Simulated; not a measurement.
# Single-point calculation, with input and output: GeSe$_{2}$

GeSe$_{2}$ (I-42d, 6 atoms in the cell), computed with DFT PBEsol, scalar-relativistic, plane waves, PAW, no spin polarisation.

The structure was made by swapping elements on the sites of another compound; it need not be a known phase. It belongs to a series of runs on one base structure; here: band edges sought over the zone. Figures and captions count atoms from 1; the log counts them from 0 in places.

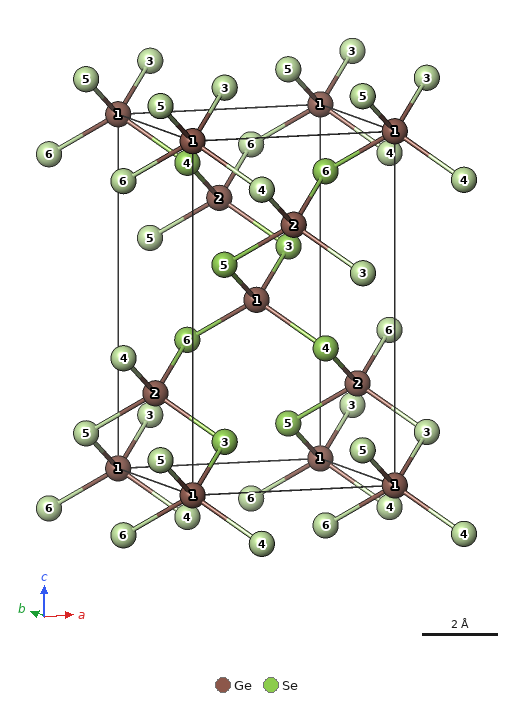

The structure (ball-and-stick view of the cell 2 times as large as that of the calculation, set on its symmetry axes, seen slightly off an axis; neighbours outside the cell are drawn fainter; atoms are numbered from 1 in the order of the input). An atom can appear more than once, as a periodic image. Near neighbours in the periodic cell (some may lie outside the picture): Ge has 4 Se at 2.38 Å; Se has 2 Ge at 2.38 Å.

### Summary

| quantity | value |
| --- | --- |
| outcome | converged |
| space group (tolerance 0.01 Å) | I-42d (122) |
| electrons treated | 92 |
| free energy | −30205.1574 eV |
| Fermi energy | 6.787 eV |
| gap on the k-point mesh | 1.34 eV |
| gap on the band path | 1.34 eV |
| pressure | 0.00 GPa |
| largest force (length of the vector) | under 0.001 eV/Å |
| hardware | 1 thread of Intel Xeon (Sapphire Rapids), 16 GiB of memory available, shared host |
| wall time | 50 s |
| peak memory | 0.7 GiB |

### The input
```yaml
crystal:
  lattice:
    - [-2.8951938036, 2.8951938036, 4.8020290338]
    - [2.8951938036, -2.8951938036, 4.8020290338]
    - [2.8951938036, 2.8951938036, -4.8020290338]
  atoms:
    - { symbol: Ge, position: [0.0, 0.0, 0.0] }
    - { symbol: Ge, position: [0.75, 0.25, 0.5] }
    - { symbol: Se, position: [0.375, 0.3756053767, 0.5006053767] }
    - { symbol: Se, position: [0.6243946233, 0.125, -0.0006053767] }
    - { symbol: Se, position: [0.875, 0.8743946233, 0.4993946233] }
    - { symbol: Se, position: [0.1256053767, 0.625, 1.0006053767] }
basis:
  ecutwfc: 420
kpoints:
  mp_grid: { grid: [8, 8, 8] }
  band_path: { path: [VBM, CBM], npoints: 2 }
hamiltonian:
  xc: pbesol
scf:
  occupations: { method: gaussian, width: 0.02 }
output:
  forces: true
  stress: true
  eigenvalues: true
checkpoint:
  read: start.run
  write: ck
  compress: false
  write_wavefunctions: false
  write_every: 100000
```

Launch command:
```bash
dft run input.yaml --threads 1 --pin off --max-ram 2560MiB --backend cpu --events-out ev --progress --plain --runs-dir out
```

### What the program printed
```
Engine: dft, x86_64-unknown-linux-gnu
Pseudopotentials: kind: paw
Pseudopotential: Ge, paw, valence charge 14, recommended cutoff 420 eV (normal), Ge.paw
Pseudopotential: Se, paw, valence charge 16, recommended cutoff 420 eV (normal), Se.paw
Functional definition: PBEsol
  exchange = pbesol_x
  correlation = pbesol_c
Crystal: 6 atoms, lattice volume = 161.005 Å³
Basis set: ecut = 420 eV, 3145 PW (Γ), exchange–correlation on 90×90×90 points (8 copies of the dense FFT grid, shifted against one another)
Bands: 56, of which v1, the nominal top of the filled ones, is band 46 counted from 1 (45 counted from 0)
Symmetry: 8 space group operations
Space group: I-42d (ITA 122), of the structure as read, at distance tolerance 5.4e-5 Å
k-points: 59 of 512 (time reversal used)
Non-local potential: Ge, projectors of the file, l = 0: 2, l = 1: 2, l = 2: 3, l = 3: 1
Non-local potential: Se, projectors of the file, l = 0: 2, l = 1: 2, l = 2: 3, l = 3: 1
PAW form: soft (Blöchl's): semilocal exchange-correlation on the pseudo side does not see the compensation charge
PAW frozen core: Ge, regenerated for the run's functional, and the local potential with it (the file was generated under x = pbe(κ = 0.804, μ = 0.2195149727645171), c = pbe(β = 0.06672455060314922))
PAW frozen core: Se, regenerated for the run's functional, and the local potential with it (the file was generated under x = pbe(κ = 0.804, μ = 0.2195149727645171), c = pbe(β = 0.06672455060314922))
PAW one-centre angular grid: Ge, 590 points (default); XC on 64 Gauss nodes
PAW one-centre angular grid: Se, 590 points (default); XC on 64 Gauss nodes
Initial density: read from a saved state, or passed on in memory by an earlier SCF of this step, an earlier step, the calling program or the single point that the run made first
Stability of the state it starts from, as read at its close in the unpolarized treatment: not read negative (Ritz values of 1 − χ₀K, real part plus size of imaginary part, from 0.94 to 1.0, by its mixing steps under the symmetry group of the SCF that read it)
Initial wavefunctions: pseudopotential atomic-orbital guess
Functional: x = pbesol(κ = 0.804, μ = 0.12345679012345678), c = pbesol(β = 0.046)
iter 1 solved again at ethr=8.15e-8 eV; its pass at ethr=3.10e-3 eV (dr2=7.50e-5 eV) is discarded
SCF iter   1: F=—  HF=-30205.157391 eV  |F-HF|=—  |Δ(HF+E_count)|=         —  Δρ=3.83e-7  dr2=3.13e-10  ethr=8.15e-8  ⟨swp⟩=3.0  Hψ=19717  notcnv=0
eigensolver tolerance schedule: the retry pair's looser diagonalisation over-reported the residual by 239556.76 of it (diagonalisation noise at an unbounded share of the residual, at the tolerance the schedule requests for it); recorded, not acted on — ethr = c·dr2/N_el stays at c = 1.0e-1
preconditioner: auto → Resta (q_TF=auto, 2.485 Å⁻¹)  ε∞=3.6  [insulator: Δε(μ)=1.344 eV  Ē_g=10.240 eV  σ=0.020 eV  W_gap=1.00  n_scr=34 (ndim 8)  ℏωp=16.6 eV  f_vac=0.102  D(μ)=0.00/eV (n_scr^D=0)  ε∞_Penn≈3.6]
SCF iter   2: F=-30205.157391 eV  HF=-30205.157391 eV  |F-HF|=6.55e-11  |Δ(HF+E_count)|=   9.94e-9  Δρ=2.09e-7  dr2=7.07e-11  ethr=1.00e-12  ⟨swp⟩=6.3  Hψ=12433  notcnv=0
SCF 1 converged in 2 iterations: F = -30205.157391 eV  dr2 = 7.07e-11
  greatest PAW one-centre occupation: 1.000 electrons in one spin orbital (limit 2), on the Se atom at site 3 (counted from 0), in its partial waves of l = 2
NSCF: frozen V_eff on 30 k-points
NSCF: frozen V_eff on 30 k-points
NSCF: frozen V_eff on 30 k-points
NSCF: frozen V_eff on 6 k-points
NSCF: frozen V_eff on 10 k-points
NSCF: frozen V_eff on 6 k-points
NSCF: frozen V_eff on 5 k-points
NSCF: frozen V_eff on 8 k-points
NSCF: frozen V_eff on 2 k-points
NSCF: frozen V_eff on 5 k-points
NSCF: frozen V_eff on 3 k-points
SCF converged after 2 iterations
Free energy (F): -30205.157391 eV
Harris-Foulkes:  -30205.157391 eV  (|F-HF|=6.55e-11)
Internal energy: -30205.157391 eV  (E = F + TS)
E sigma→0 (E₀):  -30205.157391 eV
Fermi energy:    6.787042 eV
--- Per-component energies (eV) ---
  E_band       = -2000.094473
  E_kinetic    = 693.905473
  E_local      = -15937.727707  (includes V_loc(G=0)·N_el)
  E_nonlocal   = -1527.265478
  E_hartree    = 7524.367000
  E_xc         = -560.981024
  E_vxc        = -518.755477  (∫ρ·V_xc dr)
  E_paw        = -11431.750229  (= ΣΔE_a)
  E_vpaw       = 241.016132  (= ΣTr[D̂ρ^β])
  E_aug_tail   = -0.001808  (compensation charges beyond the density's cutoff)
  E_ewald      = -8971.573292
  E_core_change = 5.869674  (= ΣΔE_core)
  E_smearing   = -0.000000  (= −TS)
  E_closure    = -0.000000  (closes the sum)
  Σ components = -30205.157391   (vs F -30205.157391, Δ=0.00e0)
--- Forces (eV/Å), atoms counted from 1 ---
  atom   1  Ge    -0.00000000     0.00000000     0.00000000
  atom   2  Ge    -0.00000000    -0.00000000    -0.00000000
  atom   3  Se    -0.00000075    -0.00000000     0.00000000
  atom   4  Se     0.00000000     0.00000075     0.00000000
  atom   5  Se     0.00000075    -0.00000000     0.00000000
  atom   6  Se    -0.00000000    -0.00000075     0.00000000
  max |Σ_I F_I| component: 6.50e-17 eV/Å
--- Stress (GPa, compression-positive) ---
       -0.000751       0.000000      -0.000000
        0.000000      -0.000751      -0.000000
        0.000000      -0.000000       0.000630
  P = ⅓ Tr σ = -0.0003 GPa (-0.003 kbar)
--- Band table (eV; the first three rows and the last of 59) ---
  k-point 0: bands = ["-41.1737", "-41.1734", "-41.1733", "-41.1733", "-41.1724", "-41.1721", "-41.1721", "-41.1719", "-41.0269", "-41.0266", "-41.0266", "-41.0265", "-40.9767", "-40.9766", "-40.9765", "-40.9765", "-40.9462", "-40.9461", "-40.9461", "-40.9461", "-18.7077", "-18.6974", "-18.6974", "-18.6946", "-18.6831", "-18.6831", "-18.6635", "-18.6635", "-18.6587", "-18.6581", "-8.2270", "-6.2253", "-6.2253", "-5.8379", "-2.9745", "-0.0844", "1.5366", "1.5366", "2.2825", "2.5455", "3.9243", "4.0222", "4.0222", "5.7518", "5.7518", "6.1149", "7.7349", "8.1439", "8.3504", "10.4622", "10.4622", "10.8513", "12.6705", "12.6705", "12.9578", "13.9169"]
  k-point 1: bands = ["-41.1737", "-41.1734", "-41.1733", "-41.1733", "-41.1723", "-41.1721", "-41.1721", "-41.1719", "-41.0269", "-41.0266", "-41.0266", "-41.0265", "-40.9767", "-40.9766", "-40.9765", "-40.9765", "-40.9462", "-40.9462", "-40.9461", "-40.9461", "-18.7074", "-18.6983", "-18.6968", "-18.6939", "-18.6836", "-18.6835", "-18.6633", "-18.6631", "-18.6589", "-18.6582", "-8.1520", "-6.3270", "-6.2581", "-5.8734", "-2.8595", "-0.2447", "1.5502", "1.6765", "2.4487", "2.5128", "3.9677", "4.1181", "4.1215", "5.2397", "5.6993", "5.9146", "8.1550", "8.2610", "8.7390", "10.2811", "10.4972", "11.0137", "12.2380", "12.3431", "13.5683", "13.6467"]
  k-point 2: bands = ["-41.1736", "-41.1734", "-41.1733", "-41.1733", "-41.1723", "-41.1721", "-41.1720", "-41.1719", "-41.0268", "-41.0267", "-41.0266", "-41.0265", "-40.9766", "-40.9766", "-40.9765", "-40.9765", "-40.9462", "-40.9462", "-40.9461", "-40.9460", "-18.7067", "-18.7000", "-18.6952", "-18.6924", "-18.6850", "-18.6849", "-18.6628", "-18.6622", "-18.6594", "-18.6585", "-7.9376", "-6.5736", "-6.3257", "-5.9900", "-2.5646", "-0.6509", "1.7049", "2.0657", "2.3203", "2.7812", "3.9086", "4.1556", "4.4794", "5.0787", "5.4139", "5.6177", "8.3217", "8.3774", "9.4572", "10.2846", "10.7059", "10.8187", "11.3921", "12.4091", "13.1882", "13.8433"]
  k-point 58: bands = ["-41.1736", "-41.1736", "-41.1733", "-41.1733", "-41.1721", "-41.1721", "-41.1721", "-41.1721", "-41.0267", "-41.0267", "-41.0266", "-41.0266", "-40.9766", "-40.9766", "-40.9765", "-40.9765", "-40.9461", "-40.9461", "-40.9461", "-40.9461", "-18.7011", "-18.7011", "-18.6993", "-18.6993", "-18.6810", "-18.6810", "-18.6629", "-18.6629", "-18.6592", "-18.6592", "-7.3023", "-7.3023", "-6.2883", "-6.2883", "-1.5579", "-1.5579", "2.3318", "2.3318", "3.6096", "3.6096", "3.8629", "3.8629", "4.0481", "4.0481", "5.5052", "5.5052", "7.4594", "7.4594", "8.7437", "8.7437", "10.4680", "10.4680", "12.4177", "12.4177", "12.8504", "12.8504"]
```

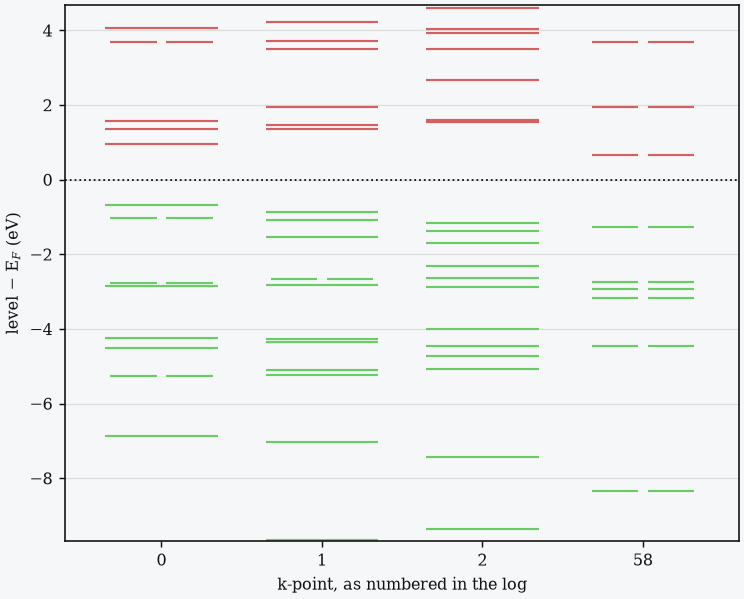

Kohn–Sham levels near the Fermi level (dotted) at the few k-points that the log prints; levels within 0.02 eV of each other stand side by side. Among these points the highest filled and lowest empty levels are 1.34 eV apart, which is the gap on the mesh.
